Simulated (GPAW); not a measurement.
# Optical spectrum of MoS2, level by level, part 2 of 2

How far do the settings move the optical read-outs of MoS2?

GPAW 26.7.0; DFT, LDA, plane-wave PAW (GPAW data sets), scalar-relativistic, RPA, optical limit.

So far, electronic dielectric constant ε∞, mean over x, y and z (by symmetry where fewer were run): step 4 (dielectric function, RPA) 11.2.

## (8) Local-field cutoff, 130 eV

The size of the dielectric matrix is changed.

This step: DFT, LDA, plane-wave PAW (GPAW data sets), scalar-relativistic, RPA, optical limit (GPAW 26.7.0).

Contents of df.py:

```python
from gpaw.response.df import DielectricFunction

df = DielectricFunction('full.gpw', frequencies={'type': 'nonlinear', 'domega0': 0.03, 'omega2': 8},
                        ecut=130,
                        eta=0.1,
                        nbands=40,
                        txt='df.txt')
for direction in ['z']:
    df.get_dielectric_function(xc='RPA', direction=direction, filename=f'df_{direction}.csv')
```

On the command line:

```console
OMP_NUM_THREADS=1 python df.py
```

Numbers of over 12 decimals in the logs are rounded to 6 here.

The log of the run:

```text
Using integrator: PointIntegrator
NonLinearFrequencyDescriptor(from 0.000 to 90.926 eV, 532 points)
Nonperiodic BCs:  [False False False]
Using integrator: PointIntegrator
NonLinearFrequencyDescriptor(from 0.000 to 90.926 eV, 532 points)
Nonperiodic BCs:  [False False False]

Calculating chi0 body with:
    Ground state adapter containing:
    Number of spins: 1
    Number of kpoints: 5832
    Number of irreducible kpoints: 580
    Number of completely occupied states: 13
    Number of partially occupied states: 13

    Linear response parametrization:
    q_c: [0.0, 0.0, 0.0]
[...]
Calculating chi0 optical extensions with:
    Ground state adapter containing:
    Number of spins: 1
    Number of kpoints: 5832
    Number of irreducible kpoints: 580
    Number of completely occupied states: 13
    Number of partially occupied states: 13

    Linear response parametrization:
    Number of frequency points: 532
    Planewave cutoff: 130.0
    Number of bands: 40
    Number of planewaves: 167
    Broadening (eta): 0.1
Integrating chi0 head and wings.

Symmetries of q_c:
    Direct symmetries (Uq -> q): 6
    Indirect symmetries (TUq -> q): 6
In total 12 allowed symmetries.

580 groups of equivalent kpoints. 90.054870% reduction.

Integral kind: spectral function wings
```

Run time: 2.4 min. Hardware: 1 thread of Intel Xeon 6975P-C (Granite Rapids), shared host; peak memory 1 GiB.

Read-outs, printed or worked out from the files:

| Quantity | Value |
| --- | --- |
| main peak of Im epsilon, E along z | 9.960 eV |
| electronic dielectric constant ε∞ along z | 6.054 |

The Im ε has structure finer than the step of the table below, so its rows give means over 2 eV, whole bins alone (the curve runs from 0 to 19.9 eV). Peaks (eV: height): base run 2.5: 5.69, 4.9: 3.50, 9.3: 6.18; local-field cutoff, 130 eV 2.5: 5.63, 4.9: 3.48, 10.0: 6.18.

The runs together. Im ε against photon energy; means over each step:

```
photon energy (eV)  base run  local-field cutoff, 130 eV
                 2      1.91                        1.89
                 4      3.14                        3.12
                 6      2.89                        2.87
                 8      3.46                        3.43
                10      5.81                        5.82
                12      4.70                        4.72
                14      2.58                        2.57
                16      1.66                        1.66
                18      1.21                        1.21
```

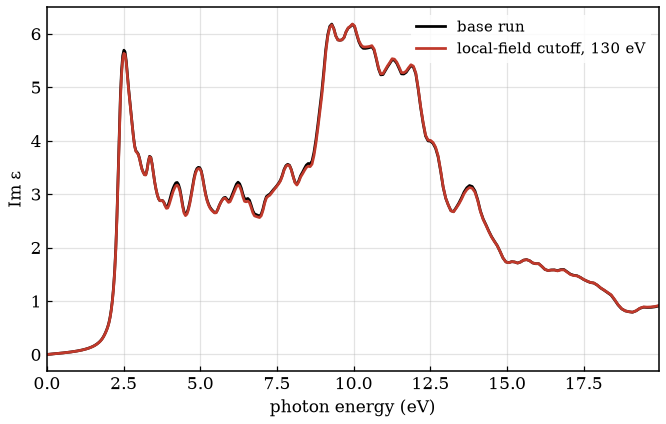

Im ε, plotted against photon energy.

ε∞ along z goes from 6.08 to 6.05 and the main peak along z, at 9.27 eV before, now lies at 9.96 eV, at about the same cost with the bands' step included (this step alone took 2.4 min, against 2.4 min). The two runs hold different numbers of directions, so their times don't compare closely.

## (9) Coarser mesh, 12×12×12

The spectrum is a sum over the zone, so the mesh is the first thing to converge.

This step: DFT, LDA, plane-wave PAW (GPAW data sets), scalar-relativistic, bands at fixed density (GPAW 26.7.0).

Contents of nscf.py:

```python
from ase.dft.bandgap import bandgap
from gpaw import GPAW, FermiDirac

calc = GPAW('gs.gpw').fixed_density(kpts={'size': (12, 12, 12), 'gamma': True}, nbands=46, convergence={'bands': 40},
                                    occupations=FermiDirac(0.001), txt='nscf.txt')
print('gap (eV)', bandgap(calc, output=None)[0])
print('direct gap (eV)', bandgap(calc, direct=True, output=None)[0])
print('top band over the Fermi level (eV)', min(calc.get_eigenvalues(kpt=k)[39] for k in range(len(calc.get_ibz_k_points()))) - calc.get_fermi_level())
calc.write('full.gpw', mode='all')
```

On the command line:

```console
OMP_NUM_THREADS=1 python nscf.py
```

The log of the run:

```text
Diagonalizing LCAO Hamiltonian
Converting LCAO to pw mode
convergence criteria:
- Maximum integral of absolute [eigenst]ate change: 4e-08 eV^2 / valence electron
maximum number of iterations: 150

SCF iterations
|iter     |      energy | eigst |  dens |
|iter:   1||             | +3.34 |       |
|iter:   2||             | +2.02 |       |
|iter:   3||             | +1.10 |       |
[...]
|iter:  12||             | -6.72 |       |
|iter:  13||             | -7.30 |       |
|iter:  14||             | -7.76c|       |
SCF steps: 14
  __  _  _
 | _ |_)|_||  |
 |__||  | ||/\| - 26.7.0

Versions:
  Python: 3.12.14
  ASE:    3.29.0
  Numpy:  2.5.5
  Scipy:  1.18.1
  Libxc:  7.0.0

Input parameters:
  mode=PW(ecut=450.000000),
  convergence={'bands': 40},
  gpts=array([32, 32, 32]),
  kpts=MonkhorstPack(size=(12, 12, 12), gamma=True),
  maxiter=150,
  nbands=46,
  occupations=Occupations(name='fermi-dirac', width=0.001, fixmagmom=False),
  parallel={},
  xc=XC(name='LDA')

--- standard output ---
gap (eV) 0.862953
direct gap (eV) 1.693148
top band over the Fermi level (eV) 26.307476
```

It took 3.2 min on 1 thread; peak memory 0.41 GiB.

Against step 3 (now k-mesh 12×12×12), the gap on the k-mesh stays at 0.86 eV.

## (10) Dielectric function on the coarser mesh, 12×12×12

This step: DFT, LDA, plane-wave PAW (GPAW data sets), scalar-relativistic, RPA, optical limit (GPAW 26.7.0).

Contents of df.py:

```python
from gpaw.response.df import DielectricFunction

df = DielectricFunction('full.gpw', frequencies={'type': 'nonlinear', 'domega0': 0.03, 'omega2': 8},
                        ecut=80,
                        eta=0.1,
                        nbands=40,
                        txt='df.txt')
for direction in ['x']:
    df.get_dielectric_function(xc='RPA', direction=direction, filename=f'df_{direction}.csv')
```

On the command line:

```console
OMP_NUM_THREADS=1 python df.py
```

The log of the run:

```text
Using integrator: PointIntegrator
NonLinearFrequencyDescriptor(from 0.000 to 90.926 eV, 532 points)
Nonperiodic BCs:  [False False False]
Using integrator: PointIntegrator
NonLinearFrequencyDescriptor(from 0.000 to 90.926 eV, 532 points)
Nonperiodic BCs:  [False False False]

Calculating chi0 body with:
    Ground state adapter containing:
    Number of spins: 1
    Number of kpoints: 1728
    Number of irreducible kpoints: 189
    Number of completely occupied states: 13
    Number of partially occupied states: 13

    Linear response parametrization:
    q_c: [0.0, 0.0, 0.0]
[...]
Calculating chi0 optical extensions with:
    Ground state adapter containing:
    Number of spins: 1
    Number of kpoints: 1728
    Number of irreducible kpoints: 189
    Number of completely occupied states: 13
    Number of partially occupied states: 13

    Linear response parametrization:
    Number of frequency points: 532
    Planewave cutoff: 80.0
    Number of bands: 40
    Number of planewaves: 87
    Broadening (eta): 0.1
Integrating chi0 head and wings.

Symmetries of q_c:
    Direct symmetries (Uq -> q): 6
    Indirect symmetries (TUq -> q): 6
In total 12 allowed symmetries.

189 groups of equivalent kpoints. 89.0625% reduction.

Integral kind: spectral function wings
```

Elapsed: 46 s, on 1 thread; peak memory 0.46 GiB.

Read-outs, printed or worked out from the files:

| Quantity | Value |
| --- | --- |
| electronic dielectric constant ε∞ along x | 13.76 |
| main peak of Im epsilon, first axis | 2.960 eV |

The runs together. The Im ε by photon energy; read off at these points:

```
photon energy (eV)  base run  dielectric function on the coarser mesh, 12×12×12
               0.0         0                                                  0
               1.0     0.323                                              0.330
               2.0      5.76                                               3.92
               3.0      25.6                                               25.9
               4.0      13.7                                               12.8
               5.0      10.5                                               11.0
               6.0      6.84                                               6.82
               7.0      4.91                                               4.92
               8.0      3.10                                               3.00
               9.0      2.52                                               2.69
              10.0      4.07                                               4.39
              10.2      4.34                                               3.64
              11.0      3.64                                               3.70
              12.0      3.09                                               3.08
              13.0      2.15                                               2.17
              14.0      1.73                                               1.74
              15.0      1.54                                               1.50
              16.0      1.11                                               1.10
              17.0     0.836                                              0.854
              18.0     0.903                                              0.917
              19.0     0.773                                              0.781
```

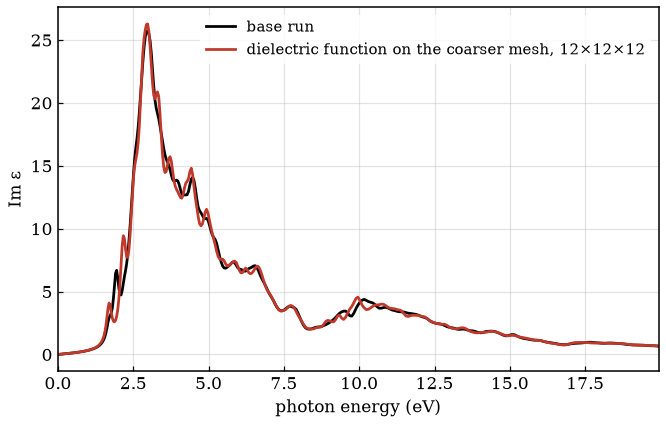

Im ε against photon energy.

ε∞ along x hardly moves (13.75 to 13.76) and the main peak stays at 2.96 eV, in 33 % of the base run's time with the bands' step included (this step alone took 46 s, against 2.4 min). The two runs hold different numbers of directions, so their times don't compare closely.

## (11) The ladder

Missteps, static runs and runs along another axis are left out of this table.

Times include the step that made the bands; memory is that of the last step alone.

Times are for 1 thread of Intel Xeon 6975P-C (Granite Rapids), shared host. The series side by side:

```
no.                                                 run  electronic dielectric constant ε∞ along x  main peak of Im epsilon, first axis (eV)    time  memory (GiB)
  1                            dielectric function, RPA                                      13.75                                     2.963  12 min           0.5
  2            bootstrap kernel with scissors of 0.5 eV                                      13.12                                     3.394  12 min          0.51
  3  long-range kernel, α = 0.1 with scissors of 1.5 eV                                      10.94                                     4.376  12 min          0.51
  4   dielectric function on the coarser mesh, 12×12×12                                      13.76                                     2.960   4 min          0.46
```

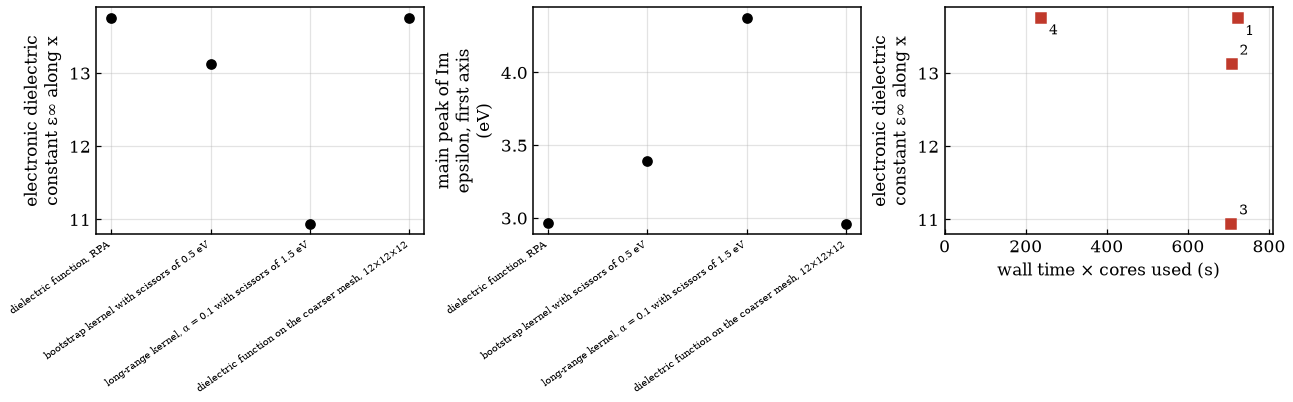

The series as plots; the last panel sets the first result against cost, with the runs numbered as in the table.

## (12) Outcome

```json
{"electronic dielectric constant ε∞, mean over x, y and z (by symmetry where fewer were run) (RPA)": "11.2", "main peak of Im epsilon, first axis": "2.96 eV"}
```

**Reading.** ε∞, missteps apart, moves most in “long-range kernel, α = 0.1 with scissors of 1.5 eV, E ∥ x” (-20 %) and “bootstrap kernel with scissors of 0.5 eV, E ∥ x” (-5 %). It changes by under 1 % in “local-field cutoff, 130 eV, E ∥ z” and “dielectric function on the coarser mesh, 12×12×12, E ∥ x”. On the mesh the gap is 0.86 eV and the least direct gap 1.69 eV, so on this mesh the band edges lie at different points. Across the runs of step 11 the electronic dielectric constant ε∞ along x runs from 10.9 (long-range kernel, α = 0.1 with scissors of 1.5 eV) to 13.8 (dielectric function on the coarser mesh, 12×12×12), while the wall time spans a factor of 3.0. In the base spectrum excitons and phonon-assisted transitions are missing; LDA gaps are as a rule too small, which pulls the onset down and ε∞ up. Long-range and bootstrap kernels model the attraction of electron and hole only roughly. The sum runs over mesh points, so small or evenly spaced maxima can still be ripples of the mesh. In this version of GPAW the matrix elements of the optical limit are incomplete, which can lower ε − 1 by up to a tenth where first-row anions or d states rule, and shift it by more in d metals.

[Machine, clock and banner lines and Python warnings are left out of the logs.]

[Logs are printed without paths, hosts, clocks, repeated set-up lines and the standing remarks that a program may print on its own settings, such as how far it seeks lower states.]

[Hosts, paths, dates, database ids (printed as entryN), source tags and the programs' standing remarks are cut or masked in the printed files.]
